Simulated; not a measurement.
# A wrong correction and its price: F_i in KAsF₆

An F interstitial, placed in a void with 4 neighbours (F_i) in KAsF₆ (R3̄), in a supercell of 64 atoms. The total energies were computed with PBEsol. The same total energies are turned into formation energies twice: with the image charges screened by the host's static dielectric constant, and with the electronic dielectric constant.

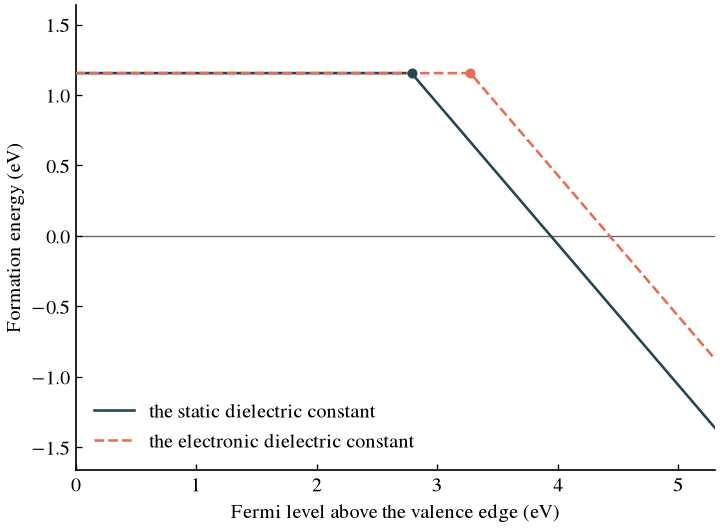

```
charge state  static dielectric constant (eV)  the electronic dielectric constant (eV)  difference (eV)
          +1                             1.22                                     1.59             0.37
           0                             1.16                                     1.16             0.00
          −1                             3.94                                     4.43             0.49
```

The ions were relaxed, so their share of the screening is missing; the state −1 shifts up by 0.49 eV, while the neutral one stays. ε(0/−1) moves from 2.79 to 3.28 eV above the valence edge. Energies are for the Fermi level at the valence edge, with pure elements as references.

Wall times in the study that this comes from, which may hold more runs than are used here, all on 4 threads of Arm Neoverse V1, shared host:

| run | level | formula | atoms | charge | k-mesh | cutoff | runs | wall time |
| --- | --- | --- | --- | --- | --- | --- | --- | --- |
| relaxation of atoms | PBEsol | K8As8F49 | 65 | -1 | 1×1×1 | 420 eV | 1 | 6 min |
| relaxation of atoms | PBEsol, spin-polarised | K8As8F49 | 65 | 0 | 1×1×1 | 420 eV | 1 | 7.3 min |
| relaxation of atoms | PBEsol | K8As8F49 | 65 | +1 | 1×1×1 | 420 eV | 1 | 6.7 min |
| relaxation of atoms | PBEsol, spin-polarised | K8As8F49 | 65 | +1 | 1×1×1 | 420 eV | 1 | 11 min |
| relaxation of atoms and bands | PBEsol | KAsF6 | 8 | 0 | 2×2×2 | 420 eV | 1 | 4.1 s |
| SCF, from a saved state | PBEsol | K8As8F49 | 65 | -1 | 2×2×2 | 420 eV | 1 | 2 min |
| SCF, from a saved state | PBEsol, spin-polarised | K8As8F49 | 65 | 0 | 2×2×2 | 420 eV | 3 | 4.6 to 5 min each |
| SCF and fields at the nuclei, from a saved state | PBEsol, spin-polarised | K8As8F49 | 65 | 0 | 2×2×2 | 420 eV | 1 | 3.4 min |
| SCF, from a saved state | PBEsol | K8As8F49 | 65 | +1 | 2×2×2 | 420 eV | 1 | 100 s |
| SCF and fields at the nuclei, from a saved state | PBEsol, spin-polarised | K8As8F49 | 65 | +1 | 2×2×2 | 420 eV | 1 | 3.7 min |
| SCF and bands | PBEsol | KAsF6 | 8 | 0 | 4×4×4 | 420 eV | 1 | 4.7 s |
| place-levels (post-processing) | PBEsol | K8As8F49 | 65 | 0 | – | – | 1 | 0.45 s |
| place-levels (post-processing) (altered settings) | PBEsol | K8As8F49 | 65 | 0 | – | – | 1 | 0.44 s |

Each time is that of one step. Some steps read the files of earlier runs, which need not all be listed here.
